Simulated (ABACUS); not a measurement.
**PbTe: band-structure run**

PbTe (Fm-3m, 2 atoms in the cell), computed with Kohn-Sham DFT of a periodic cell, PBEsol, GBRV ultrasoft 1.5 PBEsol, no spin polarisation (ABACUS 3.10.1).

The structure derives from an entry of the Crystallography Open Database. It belongs to a series of runs on one base structure; here: bands on the converged density.

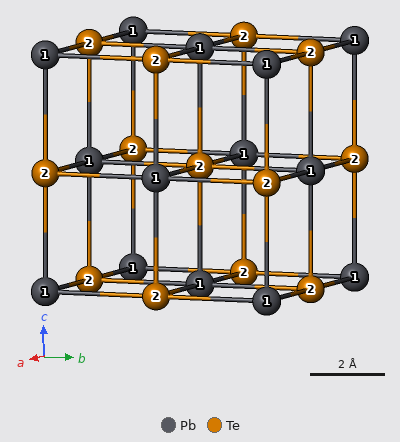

Figure 1. The input geometry (ball-and-stick view of the cell 4 times as large as that of the calculation, set on its symmetry axes, seen slightly off an axis; atoms are numbered from 1 in the order of the input).

Input:
```
INPUT_PARAMETERS
suffix              TePb
calculation         nscf
basis_type          pw
pseudo_dir          ./
symmetry            -1
dft_functional      pbesol
ecutwfc             40.0
pseudo_rcut         10
nspin               1
nbands              20
ks_solver           dav
smearing_method     fd
smearing_sigma      0.00367493
scf_thr             1e-08
scf_nmax            100
mixing_type         broyden
mixing_beta         0.7
ecutrho             320.0
init_chg            file
pw_diag_thr         1e-07
out_band            1
kpar                4
```

File STRU:
```
ATOMIC_SPECIES
Pb 207.2000 pb_pbesol_v1.uspp.F.UPF
Te 127.6000 te_pbesol_v1.uspp.F.UPF

LATTICE_CONSTANT
1.8897261246

LATTICE_VECTORS
4.5693240200 0.0000000000 0.0000000000
2.2846620100 3.9571506794 0.0000000000
2.2846620100 1.3190502265 3.7308374395

ATOMIC_POSITIONS
Direct

Pb
0.0
1
0.0000000000 0.0000000000 0.0000000000 1 1 1

Te
0.0
1
0.5000000000 0.5000000000 0.5000000000 1 1 1
```

File KPT:
```
K_POINTS
12
Line
0.00000000 0.00000000 0.00000000 10 // G
0.50000000 0.00000000 0.50000000 10 // X
0.50000000 0.25000000 0.75000000 10 // W
0.37500000 0.37500000 0.75000000 10 // K
0.00000000 0.00000000 0.00000000 10 // G
0.50000000 0.50000000 0.50000000 10 // L
0.62500000 0.25000000 0.62500000 10 // U
0.50000000 0.25000000 0.75000000 10 // W
0.50000000 0.50000000 0.50000000 10 // L
0.37500000 0.37500000 0.75000000 1 // K
0.62500000 0.25000000 0.62500000 10 // U
0.50000000 0.00000000 0.50000000 1 // X
```

Launched with:
```bash
OMP_NUM_THREADS=1 mpirun -np 4 abacus > log
```

What the program printed:
```
ABACUS v3.10.1

               Atomic-orbital Based Ab-initio Computation at UStc

 ------------------------------------------------------------------------------------

 READING GENERAL INFORMATION
                           global_out_dir = OUT.TePb/
                           global_in_card = INPUT
                               pseudo_dir = ./
                              orbital_dir =
                                    DSIZE = 4
                                    GSIZE = 1

 READING UNITCELL INFORMATION
                                    ntype = 2
                  lattice constant (Bohr) = 1.88973
              lattice constant (Angstrom) = 1

 READING ATOM TYPE 1
                               atom label = Pb
                      L=0, number of zeta = 1
                      L=1, number of zeta = 1
                      L=2, number of zeta = 1
             number of atom for this type = 1

 READING ATOM TYPE 2
                               atom label = Te
                      L=0, number of zeta = 1
                      L=1, number of zeta = 1
                      L=2, number of zeta = 1
             number of atom for this type = 1

                        TOTAL ATOM NUMBER = 2
DIRECT COORDINATES
    atom                   x                   y                   z     mag                  vx                  vy                  vz
taud_Pb1            0.0000000000        0.0000000000        0.0000000000  0.0000        0.0000000000        0.0000000000        0.0000000000
taud_Te1            0.5000000000        0.5000000000        0.5000000000  0.0000        0.0000000000        0.0000000000        0.0000000000

                          Volume (Bohr^3) = 455.237
                             Volume (A^3) = 67.4591

 Lattice vectors: (Cartesian coordinate: in unit of a_0)
             +4.56932                  +0                  +0
             +2.28466            +3.95715                  +0
             +2.28466            +1.31905            +3.73084
 Reciprocal vectors: (Cartesian coordinate: in unit of 2 pi/a_0)
            +0.218851           -0.126354          -0.0893454
                   -0           +0.252707          -0.0893454
                   +0                  -0           +0.268036
 The esolver type has been set to : ksdft_pw

                PAO radial cut off (Bohr) = 10

 Read in pseudopotential file is pb_pbesol_v1.uspp.F.UPF
                     pseudopotential type = US
          exchange-correlation functional = PBEsol
                 nonlocal core correction = 1
                        valence electrons = 14
                                     lmax = 2
                           number of zeta = 3
                     number of projectors = 6
                           L of projector = 0
                           L of projector = 0
                           L of projector = 1
                           L of projector = 1
                           L of projector = 2
                           L of projector = 2
 XC functional updated to : pbesol
          exchange-correlation functional = PBESOL
                PAO radial cut off (Bohr) = 10

 Read in pseudopotential file is te_pbesol_v1.uspp.F.UPF
                     pseudopotential type = US
          exchange-correlation functional = PBEsol
                 nonlocal core correction = 1
                        valence electrons = 6
                                     lmax = 2
                           number of zeta = 2
                     number of projectors = 5
                           L of projector = 0
                           L of projector = 0
                           L of projector = 1
                           L of projector = 1
                           L of projector = 2
 XC functional updated to : pbesol
          exchange-correlation functional = PBESOL
     initial pseudo atomic orbital number = 13

 SETUP THE ELECTRONS NUMBER
            electron number of element Pb = 14
      total electron number of element Pb = 14
            electron number of element Te = 6
      total electron number of element Te = 6
            AUTOSET number of electrons:  = 20
                           occupied bands = 10
                                   NBANDS = 20
                                   NLOCAL = 18

%%%%%%%%%%%%%%%%%%%%%%%%%%%%%%%%%%%%%%%%%%%%%%%%%%%%%%%%%%%%%%%%%%%%%%%%%%%%%%%%%%%%%%%%%%%%%%%%%%%%%%%%%%
 Warning: the number of valence electrons in pseudopotential > 4 for Pb: [Xe] 4f14 5d10 6s2 6p2
 Pseudopotentials with additional electrons can yield (more) accurate outcomes, but may be less efficient.
 If you're confident that your chosen pseudopotential is appropriate, you can safely ignore this warning.
%%%%%%%%%%%%%%%%%%%%%%%%%%%%%%%%%%%%%%%%%%%%%%%%%%%%%%%%%%%%%%%%%%%%%%%%%%%%%%%%%%%%%%%%%%%%%%%%%%%%%%%%%%

 SETUP THE PLANE WAVE BASIS
 energy cutoff for charge/potential (unit:Ry) = 160
            fft grid for charge/potential = [ 36, 36, 36 ]
                        fft grid division = [ 1, 1, 1 ]
        big fft grid for charge/potential = [ 50, 50, 50 ]
                                     nbxx = 125000
                                     nrxx = 46656

 SETUP PLANE WAVES FOR CHARGE/POTENTIAL
                    number of plane waves = 15593
                         number of sticks = 823

 PARALLEL PW FOR CHARGE/POTENTIAL
     PROC   COLUMNS(POT)             PW
        1            823          15593
 --------------- sum -------------------
        1            823          15593
                            number of |g| = 204
                                  max |g| = 14.4405
                                  min |g| = 0

 energy cutoff for dense charge/potential (unit:Ry) = 320
      fft grid for dense charge/potential = [ 50, 50, 50 ]
                                     nrxx = 125000

 SETUP PLANE WAVES FOR dense CHARGE/POTENTIAL
                    number of plane waves = 44039
                         number of sticks = 1651

 PARALLEL PW FOR dense CHARGE/POTENTIAL
     PROC   COLUMNS(POT)             PW
        1           1651          44039
 --------------- sum -------------------
        1           1651          44039
                            number of |g| = 406
                                  max |g| = 28.929
                                  min |g| = 0

----------- Double Check Mixing Parameters Begin ------------
mixing_type: broyden
mixing_beta: 0.7
mixing_gg0: 1
mixing_gg0_min: 0.1
mixing_ndim: 8
----------- Double Check Mixing Parameters End ------------

 SETUP K-POINTS
                                    nspin = 1
                                   nkstot = 102
K-POINTS DIRECT COORDINATES
 KPOINTS    DIRECT_X    DIRECT_Y    DIRECT_Z  WEIGHT
       1  0.00000000  0.00000000  0.00000000  1.0000
       2  0.05000000  0.00000000  0.05000000  1.0000
       3  0.10000000  0.00000000  0.10000000  1.0000
       4  0.15000000  0.00000000  0.15000000  1.0000
       5  0.20000000  0.00000000  0.20000000  1.0000
       6  0.25000000  0.00000000  0.25000000  1.0000
       7  0.30000000  0.00000000  0.30000000  1.0000
       8  0.35000000  0.00000000  0.35000000  1.0000
       9  0.40000000  0.00000000  0.40000000  1.0000
      10  0.45000000  0.00000000  0.45000000  1.0000
      11  0.50000000  0.00000000  0.50000000  1.0000
      12  0.50000000  0.02500000  0.52500000  1.0000
      13  0.50000000  0.05000000  0.55000000  1.0000
      14  0.50000000  0.07500000  0.57500000  1.0000
      15  0.50000000  0.10000000  0.60000000  1.0000
      16  0.50000000  0.12500000  0.62500000  1.0000
      17  0.50000000  0.15000000  0.65000000  1.0000
      18  0.50000000  0.17500000  0.67500000  1.0000
      19  0.50000000  0.20000000  0.70000000  1.0000
      20  0.50000000  0.22500000  0.72500000  1.0000
      21  0.50000000  0.25000000  0.75000000  1.0000
      22  0.48750000  0.26250000  0.75000000  1.0000
      23  0.47500000  0.27500000  0.75000000  1.0000
      24  0.46250000  0.28750000  0.75000000  1.0000
      25  0.45000000  0.30000000  0.75000000  1.0000
      26  0.43750000  0.31250000  0.75000000  1.0000
      27  0.42500000  0.32500000  0.75000000  1.0000
      28  0.41250000  0.33750000  0.75000000  1.0000
      29  0.40000000  0.35000000  0.75000000  1.0000
      30  0.38750000  0.36250000  0.75000000  1.0000
[... 72 further k points ...]

           k-point number in this process = 26
       minimum distributed K point number = 25

[... K-POINTS CARTESIAN COORDINATES: 26 rows ...]

[... K-POINTS DIRECT COORDINATES: 26 rows ...]

 SETUP PLANE WAVES FOR WAVE FUNCTIONS
     energy cutoff for wavefunc (unit:Ry) = 40
              fft grid for wave functions = [ 36, 36, 36 ]
                    number of plane waves = 2565
                         number of sticks = 253

 PARALLEL PW FOR WAVE FUNCTIONS
     PROC   COLUMNS(POT)             PW
        1            253           2565
 --------------- sum -------------------
        1            253           2565

 SETUP NONLOCAL PSEUDOPOTENTIALS IN PLANE WAVE BASIS
 Pb non-local projectors:
 projector 1 L=0
 projector 2 L=0
 projector 3 L=1
 projector 4 L=1
 projector 5 L=2
 projector 6 L=2
 Te non-local projectors:
 projector 1 L=0
 projector 2 L=0
 projector 3 L=1
 projector 4 L=1
 projector 5 L=2
      TOTAL NUMBER OF NONLOCAL PROJECTORS = 31

 Init Non-Local PseudoPotential table :
 Init Non-Local-Pseudopotential done.

                                     npwx = 1968

 Make real space PAO into reciprocal space.
       max mesh points in Pseudopotential = 789
     dq(describe PAO in reciprocal space) = 0.01
                                    max q = 763

 number of pseudo atomic orbitals for Pb is 3
WARNING: norm of atomic wavefunction # 3 of atomic type Pb is 0.999472, renormalized

 number of pseudo atomic orbitals for Te is 2
WARNING: norm of atomic wavefunction # 2 of atomic type Te is 0.999975, renormalized

 -------------------------------------------
 NONSELF-CONSISTENT
 -------------------------------------------
                                 init_chg = file
 try to read charge from file
 Read in the charge density: OUT.TePb//TePb-CHARGE-DENSITY.restart

 PW ALGORITHM --------------- ION=   1  ELEC=   1--------------------------------
 k(1/102) Iter steps (avg)=20 threshold=1e-07
 k(2/102) Iter steps (avg)=21 threshold=1e-07
 k(3/102) Iter steps (avg)=20 threshold=1e-07
 k(4/102) Iter steps (avg)=18 threshold=1e-07
 k(5/102) Iter steps (avg)=17 threshold=1e-07
 k(6/102) Iter steps (avg)=19 threshold=1e-07
 k(7/102) Iter steps (avg)=22 threshold=1e-07
 k(8/102) Iter steps (avg)=30 threshold=1e-07
 k(9/102) Iter steps (avg)=25 threshold=1e-07
 k(10/102) Iter steps (avg)=25 threshold=1e-07
 k(11/102) Iter steps (avg)=27 threshold=1e-07
 k(12/102) Iter steps (avg)=23 threshold=1e-07
 k(13/102) Iter steps (avg)=27 threshold=1e-07
 k(14/102) Iter steps (avg)=25 threshold=1e-07
 k(15/102) Iter steps (avg)=23 threshold=1e-07
 k(16/102) Iter steps (avg)=23 threshold=1e-07
 k(17/102) Iter steps (avg)=24 threshold=1e-07
 k(18/102) Iter steps (avg)=22 threshold=1e-07
 k(19/102) Iter steps (avg)=22 threshold=1e-07
 k(20/102) Iter steps (avg)=26 threshold=1e-07
 k(21/102) Iter steps (avg)=27 threshold=1e-07
 k(22/102) Iter steps (avg)=29 threshold=1e-07
 k(23/102) Iter steps (avg)=26 threshold=1e-07
 k(24/102) Iter steps (avg)=27 threshold=1e-07
 k(25/102) Iter steps (avg)=27 threshold=1e-07
 k(26/102) Iter steps (avg)=27 threshold=1e-07
[... levels at 26 k points of this process ...]

 Density error is 0.00000000000
                          Error Threshold = 1.00000000000e-07
----------------------------------------------------------
     Energy           Rydberg                 eV
----------------------------------------------------------
 E_KohnSham     -190.4489779212      -2591.1912780043
 E_KS(sigma->0) -190.4489756440      -2591.1912470210
 E_Harris       -190.4489779212      -2591.1912780043
 E_band         -5.1611983045        -70.2217054492
 E_one_elec     -46.0706103876       -626.8228116099
 E_Hartree      35.1105868430        477.7040411882
 E_xc           -77.3907397311       -1052.9550327779
 E_Ewald        -102.0982100910      -1389.1174128382
 E_entropy(-TS) -0.0000045545        -0.0000619665
 E_descf        0.0000000000         0.0000000000
 E_exx          0.0000000000         0.0000000000
 E_Fermi        0.5607076092         7.6288183975
----------------------------------------------------------

 charge density convergence is achieved
 final etot is -2591.1912780 eV
 EFERMI = 7.6288183975 eV

 STATE ENERGY(eV) AND OCCUPATIONS    NSPIN == 1
 1/26 kpoint (Cartesian) = 0.0000 0.0000 0.0000 (1917 pws)
       1       -9.35086      0.0196078
       2       -9.35086      0.0196078
       3       -9.34007      0.0196078
       4       -9.34007      0.0196078
       5       -9.34007      0.0196078
       6       -4.73761      0.0196078
       7        1.67274      0.0196078
       8        5.97317      0.0196078
       9        5.97317      0.0196078
      10        5.97317      0.0196078
      11        11.4398    1.55027e-35
      12        11.4398    1.55025e-35
      13        11.4398    1.55024e-35
      14        13.0196    2.94193e-49
      15        13.0196    2.94193e-49
      16        13.0196    2.94191e-49
      17        14.7290    4.18204e-64
      18        14.7388    3.43500e-64
      19        15.2678    8.72563e-69
      20        15.2678    8.72542e-69

 2/26 kpoint (Cartesian) = 0.010943 -0.0063177 0.0089345 (1937 pws)
       1       -9.35177      0.0196078
       2       -9.35058      0.0196078
       3       -9.34032      0.0196078
       4       -9.33946      0.0196078
       5       -9.33946      0.0196078
       6       -4.70882      0.0196078
       7        1.57642      0.0196078
       8        5.92717      0.0196078
       9        5.92717      0.0196078
      10        6.13404      0.0196078
      11        10.9522    2.66535e-31
      12        11.4285    1.94264e-35
      13        11.4285    1.94263e-35
      14        12.8206    1.57308e-47
      15        13.1741    1.33985e-50
      16        13.1741    1.33985e-50
      17        14.8734    2.32776e-65
      18        14.9974    1.94723e-66
      19        15.2962    4.95092e-69
      20        15.4864    1.10213e-70

 3/26 kpoint (Cartesian) = 0.021885 -0.012635 0.017869 (1941 pws)
       1       -9.35457      0.0196078
       2       -9.34977      0.0196078
       3       -9.34105      0.0196078
       4       -9.33766      0.0196078
       5       -9.33766      0.0196078
       6       -4.62292      0.0196078
       7        1.33111      0.0196078
       8        5.79778      0.0196078
       9        5.79778      0.0196078
      10        6.54392      0.0196078
      11        9.98969    6.11120e-23
      12        11.4292    1.91877e-35
      13        11.4292    1.91876e-35
      14        12.4170    5.04373e-44
      15        13.5928    3.09095e-54
      16        13.5928    3.09095e-54
      17        15.0030    1.74236e-66
      18        15.3811    9.04774e-70
      19        15.4968    8.95897e-71
      20        15.6095    9.39308e-72

 4/26 kpoint (Cartesian) = 0.032828 -0.018953 0.026804 (1960 pws)
       1       -9.35950      0.0196078
       2       -9.34850      0.0196078
       3       -9.34218      0.0196078
       4       -9.33483      0.0196078
       5       -9.33483      0.0196078
       6       -4.48176      0.0196078
       7        1.01958      0.0196078
       8        5.60722      0.0196078
       9        5.60722      0.0196078
      10        6.94386      0.0196078
      11        9.15197    1.15474e-15
      12        11.4887    5.83472e-36
      13        11.4887    5.83470e-36
      14        11.9905    2.55704e-40
      15        14.2014    1.59787e-59
      16        14.2014    1.59787e-59
      17        15.1481    9.55770e-68
      18        15.5154    6.16975e-71
      19        15.5226    5.34700e-71
      20        16.3831    1.79314e-78

 5/26 kpoint (Cartesian) = 0.043770 -0.025271 0.035738 (1956 pws)
       1       -9.36668      0.0196078
       2       -9.34690      0.0196078
       3       -9.34360      0.0196078
       4       -9.33120      0.0196078
       5       -9.33120      0.0196078
       6       -4.28947      0.0196078
       7       0.706447      0.0196078
       8        5.38347      0.0196078
       9        5.38347      0.0196078
      10        6.71044      0.0196078
      11        9.12438    2.00520e-15
      12        11.5979    6.56524e-37
      13        11.6225    4.01664e-37
      14        11.6225    4.01664e-37
      15        14.9469    5.35054e-66
      16        14.9469    5.35054e-66
      17        15.3046    4.17927e-69
      18        15.5804    1.68101e-71
      19        15.7200    1.03142e-72
      20        17.2606    4.28276e-86

 6/26 kpoint (Cartesian) = 0.054713 -0.031588 0.044673 (1964 pws)
       1       -9.37584      0.0196078
       2       -9.34518      0.0196078
       3       -9.34513      0.0196078
       4       -9.32713      0.0196078
       5       -9.32713      0.0196078
       6       -4.05417      0.0196078
       7       0.430166      0.0196078
       8        5.15332      0.0196078
       9        5.15332      0.0196078
      10        5.88195      0.0196078
      11        9.86751    7.03647e-22
      12        11.2573    5.97147e-34
      13        11.8228    7.31048e-39
      14        11.8228    7.31047e-39
      15        15.3943    6.95627e-70
      16        15.7769    3.30162e-73
      17        15.7932    2.38361e-73
      18        15.7932    2.38361e-73
      19        15.9721    6.66751e-75
      20        18.2231        0.00000

[... levels at 20 further k points ...]

 --------------------------------------------
 !FINAL_ETOT_IS -2591.191278004271 eV
 --------------------------------------------

 Output bands in file: OUT.TePb/BANDS_1.dat
```

Summary:

- outcome: converged
- space group (tolerance 0.01 Å): Fm-3m (225)
- electrons treated: 20
- Fermi energy of the self-consistent step: 7.629 eV
- gap on the band path: 0.64 eV
- hardware: 4 threads of Intel Xeon (Granite Rapids), 16 GiB of memory available, shared host
- wall time: 7.3 s (CPU time 29 s)
- peak memory: 0.88 GiB

Spin–orbit coupling is left out, which matters for Pb.
